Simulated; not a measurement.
# Charge states of Tl_Ca in CaO

Tl on a Ca site (Tl_Ca) in CaO (Fm3̄m), in a supercell of 54 atoms, by r²SCAN. Formation energies are given with chemical potentials of the pure elements. For Ca that is the Ca-rich limit. Other conditions shift all charge states alike, by an amount that depends on the compounds of Tl too. The solid line is the lowest formation energy, dotted lines continue each charge state, and the slope is the charge.

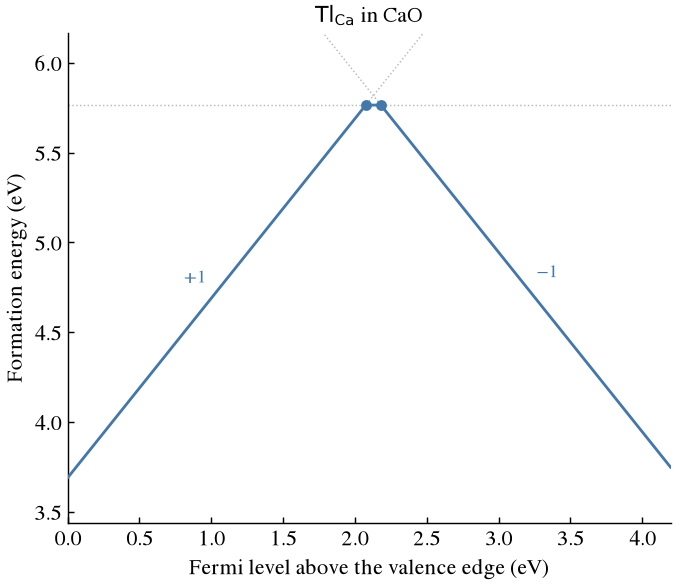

From the valence edge to the conduction edge the lowest charge state goes +1 → 0 → −1. The transition levels are ε(+1/0) = 2.08 eV and ε(0/−1) = 2.18 eV, counted from the valence edge. The range of 0 is narrower than the shift that the finite-size corrections give these levels, so it is uncertain.

```
charge state  formation energy at the valence edge (eV)  at the conduction edge (eV)
          +1                                       3.69                         7.89
           0                                       5.76                         5.76
          −1                                       7.94                         3.75
```

Charge states from +1 to −1 were run. Charged states carry corrections for the periodic images and the potential's zero, of up to 0.30 eV. The gap is 4.20 eV in r²SCAN, as a rule still less than the measured one. Tl is taken from the pure element. If one of its compounds is more stable under these conditions, the defect costs more, by the same amount in every charge state.

Unless a measurement is named, the values are calculated.

Measured cost of this study's runs, whether or not they are used above, all on 4 threads of Arm Neoverse V1, shared host:

| run | level | formula | atoms | charge | k-mesh | cutoff | runs | wall time |
| --- | --- | --- | --- | --- | --- | --- | --- | --- |
| relaxation of atoms | r2SCAN | Ca26TlO27 | 54 | -1 | 1×1×1 | 500 eV | 1 | 84 s |
| relaxation of atoms | r2SCAN, spin-polarised | Ca26TlO27 | 54 | 0 | 1×1×1 | 500 eV | 1 | 3.1 min |
| relaxation of atoms | r2SCAN | Ca26TlO27 | 54 | +1 | 1×1×1 | 500 eV | 1 | 97 s |
| relaxation of atoms | r2SCAN, spin-polarised | Ca26TlO27 | 54 | +1 | 1×1×1 | 500 eV | 1 | 3.6 min |
| SCF and bands | r2SCAN | CaO | 2 | 0 | 3×3×3 | 500 eV | 1 | 1.1 s |
| SCF, from a saved state | r2SCAN | Ca26TlO27 | 54 | -1 | 2×2×2 | 500 eV | 1 | 1.8 min |
| SCF, from a saved state | r2SCAN, spin-polarised | Ca26TlO27 | 54 | 0 | 2×2×2 | 500 eV | 3 | 3.7 to 3.9 min each |
| SCF and fields at the nuclei, from a saved state | r2SCAN, spin-polarised | Ca26TlO27 | 54 | 0 | 2×2×2 | 500 eV | 1 | 4.4 min |
| SCF, from a saved state | r2SCAN | Ca26TlO27 | 54 | +1 | 2×2×2 | 500 eV | 1 | 1.8 min |
| SCF and fields at the nuclei, from a saved state | r2SCAN, spin-polarised | Ca26TlO27 | 54 | +1 | 2×2×2 | 500 eV | 1 | 4.4 min |
| SCF and bands | r2SCAN | CaO | 2 | 0 | 6×6×6 | 500 eV | 1 | 1.4 s |
| place-levels (post-processing) | r2SCAN | Ca26TlO27 | 54 | 0 | – | – | 1 | 0.48 s |

Each time is that of one step. Some steps read the files of earlier runs, which need not all be listed here.
